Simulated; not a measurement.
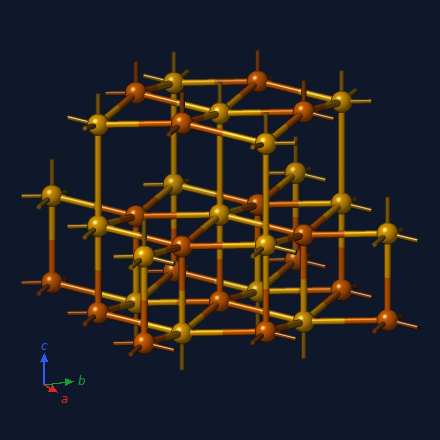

The picture shows a finite piece of the underlying net of a crystal structure, nodes on the atoms' positions. Nodes are coloured by topological kind. Short stubs are edges that leave the cut-out.

Q: Describe the net.

A: A binodal (5,6)-connected, three-periodic net.

Q: Give point symbol and coordination sequence of each kind of node.

A: 5-connected node: 4^8.6^2, sequence 5, 17, 38, 61; 6-connected node: 4^8.6^6.8, sequence 6, 17, 36, 65.

The net was derived as follows. The compound is Rb2NiO2 (space group I4/mmm, No. 139), taken as a calculation's input that goes back to an entry of the Crystallography Open Database (an earlier step may have relaxed or displaced it). Bonds are taken as Ni–O below 1.9 Å and O–Rb below 3.3 Å. Atoms with one bond or none are removed and atoms with two bonds are replaced by edges, until no such atom is left. Rb is a 5-connected node; O is a 6-connected node, in the ratio 1:1. Ni becomes part of the edges.

The run behind this (5 atoms in its input) lasted 1.9 s of wall time on 2 threads (processor not recorded). The program was a development build.
